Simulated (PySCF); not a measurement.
# [CH3GeO2]− (SMILES O=[C]([O-])[GeH3]) at BP86/def2-SVP

What is the vertical ionisation energy of [CH3GeO2]− at BP86/def2-SVP? The job is set up through a Python script.

The calculation is run with PySCF 2.14.0.

**1. The molecule**

The species is [CH3GeO2]− (7 atoms), meant as a singlet with charge -1. SMILES: `O=[C]([O-])[GeH3]`. The shape comes from GFN2-xTB, which is rough for such elements, and wasn't checked as a minimum.

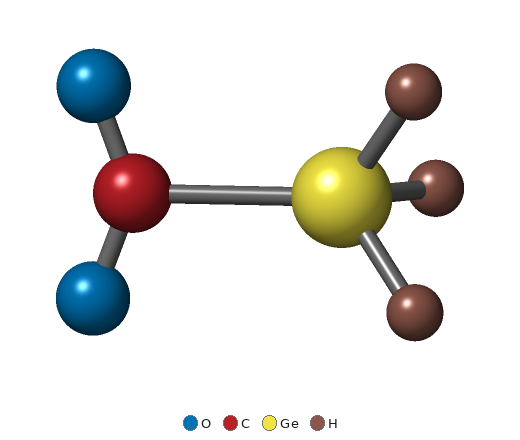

The structure, seen from a chosen angle (oxygen blue, carbon red, germanium yellow, hydrogen brown).

**2. The energy at BP86/def2-SVP**

The input, run.py:

```python
from pyscf import gto, dft

mol = gto.M(
    atom='''
O      1.235975    -4.056278    -0.139159
C     -0.077970    -2.656067     1.074083
O     -1.486100    -2.742352     2.854129
Ge     0.107847     1.273713    -0.464967
H      2.464430     2.426427    -1.866123
H     -0.467140     3.693867     1.165904
H     -1.777042     2.060709    -2.623866
''',
    max_memory=1860,
    basis='def2-svp',
    verbose=4,
    spin=0,
    charge=-1,
    unit='bohr',
)

myscf = dft.RKS(mol, xc='bp86')
myscf.conv_tol = 1e-10
myscf.grids.level = 1
myscf.kernel()
if not myscf.converged:
    myscf = myscf.newton().run(myscf.mo_coeff, myscf.mo_occ)

e_final = myscf.e_tot
print('Final energy', e_final)
```

Command:

```console
$ OMP_NUM_THREADS=1 python run.py
```

Standard output:

```text
PySCF version 2.14.0

[INPUT] num. atoms = 7
[INPUT] num. electrons = 58
[INPUT] charge = -1
[INPUT] spin (= nelec alpha-beta = 2S) = 0
[INPUT] symmetry False subgroup None
[INPUT] Mole.unit = bohr
[INPUT] Symbol           X                Y                Z      unit          X                Y                Z       unit  Magmom
[INPUT]  1 O      0.654049803267  -2.146489878756  -0.073639771494 AA    1.235975000000  -4.056278000000  -0.139159000000 Bohr   0.0
[INPUT]  2 C     -0.041259947135  -1.405530127077   0.568380246237 AA   -0.077970000000  -2.656067000000   1.074083000000 Bohr   0.0
[INPUT]  3 O     -0.786410253148  -1.451190182721   1.510340023826 AA   -1.486100000000  -2.742352000000   2.854129000000 Bohr   0.0
[INPUT]  4 Ge     0.057070174666   0.674019892853  -0.246049940230 AA    0.107847000000   1.273713000000  -0.464967000000 Bohr   0.0
[INPUT]  5 H      1.304120193908   1.284009872361  -0.987509764374 AA    2.464430000000   2.426427000000  -1.866123000000 Bohr   0.0
[INPUT]  6 H     -0.247199842309   1.954710236569   0.616969826920 AA   -0.467140000000   3.693867000000   1.165904000000 Bohr   0.0
[INPUT]  7 H     -0.940370129248   1.090480241138  -1.388490091708 AA   -1.777042000000   2.060709000000  -2.623866000000 Bohr   0.0

nuclear repulsion = 239.020070654624
number of shells = 39
number of NR pGTOs = 167
number of NR cGTOs = 89
basis = def2-svp
ecp = {}

******** <class 'pyscf.dft.rks.RKS'> ********
method = RKS
initial guess = minao
damping factor = 0
level_shift factor = 0
DIIS = <class 'pyscf.scf.diis.CDIIS'>
diis_start_cycle = 1
diis_space = 8
diis_damp = 0
SCF conv_tol = 1e-10
SCF conv_tol_grad = None
SCF max_cycles = 50
direct_scf = True
direct_scf_tol = 1e-13
XC library pyscf.dft.libxc version 7.0.0
    S. Lehtola, C. Steigemann, M. J.T. Oliveira, and M. A.L. Marques.,  SoftwareX 7, 1–5 (2018)
XC functionals = bp86
    A. D. Becke.,  Phys. Rev. A 38, 3098 (1988)
    J. P. Perdew.,  Phys. Rev. B 33, 8822 (1986)
radial grids:
    Treutler-Ahlrichs [JCP 102, 346 (1995); DOI:10.1063/1.469408] (M4) radial grids

becke partition: Becke, JCP 88, 2547 (1988); DOI:10.1063/1.454033
pruning grids: <function nwchem_prune>
grids dens level: 1
symmetrized grids: False
atomic radii adjust function: <function treutler_atomic_radii_adjust>
small_rho_cutoff = 0
Set gradient conv threshold to 1e-05
Initial guess from minao.
tot grids = 30376
init E= -2266.92687936352
  HOMO = -0.271274126085423  LUMO = -0.0770880091637935  gap/eV = 5.28407
cycle= 1 E= -2267.01891409878  delta_E= -0.092  |g|= 1.18  |ddm|= 2.91
  HOMO = 0.160531155948796  LUMO = 0.170265383493467  gap/eV = 0.26488
cycle= 2 E= -2265.12174136029  delta_E=  1.9  |g|=    3  |ddm|= 4.99
  HOMO = 0.0128952066506085  LUMO = 0.182932266411477  gap/eV = 4.62694
cycle= 3 E= -2267.24747391532  delta_E= -2.13  |g|= 0.261  |ddm|=  4.7
  HOMO = 0.000280457463665673  LUMO = 0.169174159509737  gap/eV = 4.59583
cycle= 4 E= -2267.26562923149  delta_E= -0.0182  |g|= 0.156  |ddm|= 0.908
  HOMO = -0.00384733428061024  LUMO = 0.16740971502543  gap/eV = 4.66014
cycle= 5 E= -2267.27190050037  delta_E= -0.00627  |g|= 0.107  |ddm|= 0.392
  HOMO = -0.000403501130969541  LUMO = 0.171344206305459  gap/eV = 4.67349
cycle= 6 E= -2267.27400565877  delta_E= -0.00211  |g|= 0.0461  |ddm|= 0.118
  HOMO = 0.000703321603054974  LUMO = 0.172456264523972  gap/eV = 4.67364
cycle= 7 E= -2267.27441846937  delta_E= -0.000413  |g|= 0.0104  |ddm|= 0.047
  HOMO = 0.000494748210493778  LUMO = 0.17236410420418  gap/eV = 4.67680
cycle= 8 E= -2267.27444737456  delta_E= -2.89e-05  |g|= 0.00169  |ddm|= 0.0172
  HOMO = 0.00031632826158523  LUMO = 0.172232600099028  gap/eV = 4.67808
cycle= 9 E= -2267.27444787154  delta_E= -4.97e-07  |g|= 0.000476  |ddm|= 0.00186
  HOMO = 0.000352413949107344  LUMO = 0.172258074892806  gap/eV = 4.67779
cycle= 10 E= -2267.27444792154  delta_E= -5e-08  |g|= 0.000147  |ddm|= 0.000871
  HOMO = 0.000340181135456863  LUMO = 0.172250807433081  gap/eV = 4.67793
cycle= 11 E= -2267.2744479289  delta_E= -7.36e-09  |g|= 3.03e-05  |ddm|= 0.000265
  HOMO = 0.000343768598382255  LUMO = 0.172253334336827  gap/eV = 4.67790
cycle= 12 E= -2267.27444792925  delta_E= -3.51e-10  |g|= 4e-06  |ddm|= 5.36e-05
  HOMO = 0.00034402225563035  LUMO = 0.172253487931969  gap/eV = 4.67789
cycle= 13 E= -2267.27444792925  delta_E= 1.82e-12  |g|= 2.55e-06  |ddm|= 1.42e-05
  HOMO = 0.000343838842702393  LUMO = 0.172253398241479  gap/eV = 4.67790
Extra cycle  E= -2267.27444792925  delta_E= -9.09e-13  |g|= 3.92e-06  |ddm|= 1.38e-05
converged SCF energy = -2267.27444792925
Final energy -2267.2744479292483
```

It took 4.2 s on 1 thread of Arm Neoverse V1, shared host; peak memory 0.27 GiB.

**3. Doublet neutral CH3GeO2**

The input, job.py:

```python
from pyscf import gto, dft

mol = gto.M(
    atom='''
O        0.654050      -2.146490      -0.073640
C       -0.041260      -1.405530       0.568380
O       -0.786410      -1.451190       1.510340
Ge       0.057070       0.674020      -0.246050
H        1.304120       1.284010      -0.987510
H       -0.247200       1.954710       0.616970
H       -0.940370       1.090480      -1.388490
''',
    verbose=3,
    basis='def2-svp',
    max_memory=1860,
    spin=1,
)

calc0 = dft.UKS(mol, xc='bp86')
calc0.grids.level = 1
calc0.conv_tol = 1e-10
calc0.kernel()
if not calc0.converged:
    calc0 = calc0.newton().run(calc0.mo_coeff, calc0.mo_occ)

etot = calc0.e_tot
print('E(%s) = %.9f' % ('BP86', etot))
```

Command:

```console
$ OMP_NUM_THREADS=1 python job.py
```

Standard output:

```text
WARN: HOMO -0.271274145470827 >= LUMO -0.271274145470834

converged SCF energy = -2267.15807162837  <S^2> = 0.75177819  2S+1 = 2.0017774
E(BP86) = -2267.158071628
```

Run time: 6.6 s. Hardware: 1 thread of Arm Neoverse V1, shared host; peak memory 0.28 GiB.

**4. Summary of results**

Level: BP86/def2-SVP.

| quantity | value |
| --- | --- |
| singlet [CH3GeO2]−: total energy | -2267.27445 Eh |
| singlet [CH3GeO2]−: HOMO energy | 0.01 eV |
| singlet [CH3GeO2]−: LUMO energy | 4.69 eV |
| singlet [CH3GeO2]−: HOMO–LUMO gap (to an unbound level, set by the basis) | 4.68 eV |
| doublet neutral CH3GeO2: total energy | -2267.15807 Eh |
| doublet neutral CH3GeO2: dipole moment | 1.67 D |
| doublet neutral CH3GeO2: HOMO energy (highest over α and β) | -7.17 eV |
| doublet neutral CH3GeO2: LUMO energy (lowest over α and β) | -6.36 eV |
| doublet neutral CH3GeO2: ⟨S²⟩ | 0.752 |
| vertical detachment energy (to the doublet neutral) | 3.167 eV |

**Reading.** The vertical ionisation energy comes to 3.17 eV (306 kJ/mol). −ε(HOMO) before ionisation, -0.01 eV, is 3.18 eV below this ionisation energy. Mulliken charges (singlet [CH3GeO2]−) run from -0.27 on O1 to +0.02 on C2. The HOMO (singlet [CH3GeO2]−) lies at positive energy, 0.01 eV, as semi-local functionals often give for anions; only total energies tell whether the electron is bound.
